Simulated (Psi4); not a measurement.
**CH6Si (SMILES C[SiH3]) at PBE/def2-TZVP**

Aim: the energy change on altering one bond length of CH6Si at PBE/def2-TZVP, from 2 runs. 

Program for the calculation: Psi4 1.11.

4 further runs of the same task are left out: 4 that didn't finish.

**Experimental background.**

From NIST CCCBDB, for the gas: dipole moment 0.74 D.

The runs below are set against these values where they give the same quantity.

### 1 The structure to begin with

The species is CH6Si (8 atoms), meant as a singlet with charge 0. As SMILES, `C[SiH3]`. The shape is that of a PBE0-D4/def2-TZVP optimisation.

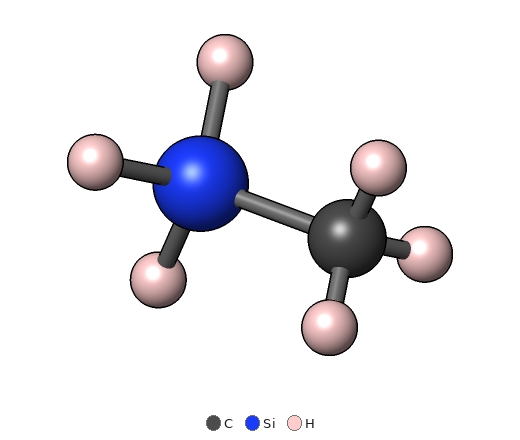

Viewed from a chosen angle; carbon dark grey, silicon blue, hydrogen pink.

### 2 A single-point energy at PBE/def2-TZVP

Contents of ch6si.in:

```
memory 2.2 GB

molecule {
  0 1
  C
  Si 1 1.870687
  H 1 1.092228 2 110.80189
  H 1 1.092235 3 108.10966 2 121.59509
  H 1 1.092237 3 108.10933 4 116.80952
  H 2 1.488108 1 110.7078 3 -59.98094
  H 2 1.488112 6 108.20723 1 121.48456
  H 2 1.488111 6 108.20759 7 117.03026
  symmetry c1
  no_reorient
  no_com
}

set {
  reference            rks
  puream               true
  e_convergence        1e-09
  d_convergence        1e-08
  scf_type             pk
  dft_radial_points    99
  dft_spherical_points 590
}

energy("pbe/def2-TZVP")
print_variables()
```

Command:

```bash
$ psi4 ch6si.in ch6si.out -n 1
```

ch6si.out:

```text
[...]
  Running in c1 symmetry.
[...]
  Nuclear repulsion =   62.848665669707529
[...]
  Multiplicity = 1
[...]
  Nalpha       = 13
  Nbeta        = 13
[...]
    Number of basis functions: 104
[...]
   @RKS iter   1:  -330.61278021077385   -1.12052e-01   8.69771e-03 ADIIS/DIIS
[...]
   @RKS iter  10:  -331.00694229590255   -1.07548e-10   8.01344e-09 DIIS
[...]
    Orbital Energies [Eh]
    ---------------------
    Doubly Occupied:
       1A    -65.386969     2A     -9.872788     3A     -5.036247
       4A     -3.446056     5A     -3.446056     6A     -3.445492
       7A     -0.637858     8A     -0.466543     9A     -0.370231
      10A     -0.370230    11A     -0.293779    12A     -0.293779
      13A     -0.290611
[...]
  @RKS Final Energy:  -331.00694229590255
   => Energetics <=
    Nuclear Repulsion Energy =             62.8486656697075290
    One-Electron Energy =                -580.8652224554524537
    Two-Electron Energy =                 215.3522306245055802
    DFT Exchange-Correlation Energy =     -28.3426161346632384
    Empirical Dispersion Energy =           0.0000000000000000
    VV10 Nonlocal Energy =                  0.0000000000000000
    Total Energy =                       -331.0069422959025474
[...]
 Multipole Moments:
 ------------------------------------------------------------------------------------
     Multipole            Electronic (a.u.)      Nuclear  (a.u.)        Total (a.u.)
 ------------------------------------------------------------------------------------
 L = 1.  Multiply by 2.5417464519 to convert [e a0] to [Debye]
 Dipole X            :          0.0000100           -0.0000064            0.0000037
 Dipole Y            :          0.0000422           -0.0000389            0.0000033
 Dipole Z            :          1.1377487           -1.4753869           -0.3376382
 Magnitude           :                                                    0.3376382
[...]
```

Run time: 14 s. Hardware: 1 thread of Intel Xeon 6975P-C (Granite Rapids), shared host; peak memory 1.1 GiB.

### 3 The distorted shape: energy and gradient at PBE/def2-TZVP

Contents of ch6si.xyz:

```xyz
8
CH6Si
C     -0.456629     0.603163    -2.365704
Si     0.162420    -0.214550     0.841500
H     -1.515599     0.475933    -2.600984
H      0.120341    -0.027997    -3.045204
H     -0.188529     1.644143    -2.559264
H     -0.624960     0.646220     1.765390
H      1.605560    -0.040010     1.159870
H     -0.203110    -1.633210     1.102780
```

Contents of job.py:

```python
import psi4

psi4.set_memory('2200 MB')
psi4.set_num_threads(1)
psi4.core.set_output_file('output.dat', False)

with open('ch6si.xyz') as f:
    atoms = ''.join(f.readlines()[2:])
geom = psi4.geometry('0 1\n' + atoms + 'symmetry c1\nno_reorient\nno_com')

psi4.set_options({
    'basis': 'def2-TZVP',
    'puream': True,
    'e_convergence': 1e-09,
    'd_convergence': 1e-08,
    'scf_type': 'pk',
    'dft_radial_points': 99,
    'dft_spherical_points': 590,
})

result, w = psi4.gradient('pbe', return_wfn=True)
psi4.oeprop(w, 'QUADRUPOLE', 'WIBERG_LOWDIN_INDICES', 'DIPOLE')
print('gradient / Eh bohr^-1')
print(result.np.round(6))
print(f'energy = {w.energy():.10f} Eh')
```

Command:

```bash
$ python job.py
```

output.dat, cut to the lines that bear on the results:

```text
[...]
  Running in c1 symmetry.
[...]
  Nuclear repulsion =   47.463556440620991
[...]
  Multiplicity = 1
[...]
  Nalpha       = 13
  Nbeta        = 13
[...]
    Number of basis functions: 104
[...]
   @RKS iter   1:  -330.22424214103836   -1.14586e-01   9.84215e-03 DIIS/ADIIS
[...]
   @RKS iter  15:  -330.87245257751221   -5.62750e-12   4.52863e-10 DIIS
[...]
    Orbital Energies [Eh]
    ---------------------
    Doubly Occupied:
       1A    -65.431781     2A     -9.899137     3A     -5.076328
       4A     -3.488875     5A     -3.484907     6A     -3.484907
       7A     -0.604800     8A     -0.487699     9A     -0.346546
      10A     -0.346544    11A     -0.320734    12A     -0.320734
      13A     -0.209436
[...]
  @RKS Final Energy:  -330.87245257751221
   => Energetics <=
    Nuclear Repulsion Energy =             47.4635564406209909
    One-Electron Energy =                -549.6556336488738452
    Two-Electron Energy =                 199.4795066360000533
    DFT Exchange-Correlation Energy =     -28.1598820052594405
    Empirical Dispersion Energy =           0.0000000000000000
    VV10 Nonlocal Energy =                  0.0000000000000000
    Total Energy =                       -330.8724525775122061
[...]
  -Total Gradient:
     Atom            X                  Y                   Z
    ------   -----------------  -----------------  -----------------
       1        0.000845975256    -0.001127227538     0.004411863050
       2        0.004391210688    -0.005801037104     0.022755352542
       3        0.005415509758     0.004948367406    -0.013584431246
       4       -0.007554296458     0.008941237929    -0.010064435201
       5       -0.005106383219    -0.004309724376    -0.013915991315
       6        0.003099916592    -0.003601424046     0.002303590928
       7       -0.003031416990    -0.001714470233     0.003968599571
       8        0.001939492551     0.002664058932     0.004125358421
[...]
 Multipole Moments:
 ------------------------------------------------------------------------------------
     Multipole            Electronic (a.u.)      Nuclear  (a.u.)        Total (a.u.)
[...]
```

Standard output:

```text
gradient / Eh bohr^-1
[[ 0.000846 -0.001127  0.004412]
 [ 0.004391 -0.005801  0.022755]
 [ 0.005416  0.004948 -0.013584]
 [-0.007554  0.008941 -0.010064]
 [-0.005106 -0.00431  -0.013916]
 [ 0.0031   -0.003601  0.002304]
 [-0.003031 -0.001714  0.003969]
 [ 0.001939  0.002664  0.004125]]
energy = -330.8724525775 Eh
```

Wall time 22 s (1 thread of Intel Xeon 6975P-C (Granite Rapids), shared host); peak memory 0.98 GiB.

### 4 What came out

Level: PBE/def2-TZVP.

| quantity | value |
| --- | --- |
| first shape: total energy | -331.00694 Eh |
| first shape: dipole moment | 0.86 D |
| first shape: HOMO energy | -7.91 eV |
| first shape: LUMO energy | -0.08 eV |
| first shape: HOMO–LUMO gap | 7.82 eV |
| distorted shape: total energy | -330.87245 Eh |
| distorted shape: dipole moment | 0.26 D |
| distorted shape: HOMO energy | -5.70 eV |
| distorted shape: LUMO energy | -3.80 eV |
| distorted shape: HOMO–LUMO gap | 1.90 eV |
| distorted shape: largest force on an atom | 1.228 eV/Å |
| energy change with the C1–Si2 bond stretched from 1.871 to 3.367 Å | 3.660 eV |

In words: One bond (distorted shape) is far stretched, which a spin-restricted single reference describes badly; a broken-symmetry solution may lie lower. With the C1–Si2 bond stretched from 1.871 to 3.367 Å the energy rises by 3.66 eV (353 kJ/mol). The first shape isn't relaxed at this level, so the change isn't measured from a minimum. A restricted reference can't describe the breaking bond well at this length. The measured dipole moment is 0.74 D (NIST CCCBDB); the computed value is 0.12 D (16 %) too high.
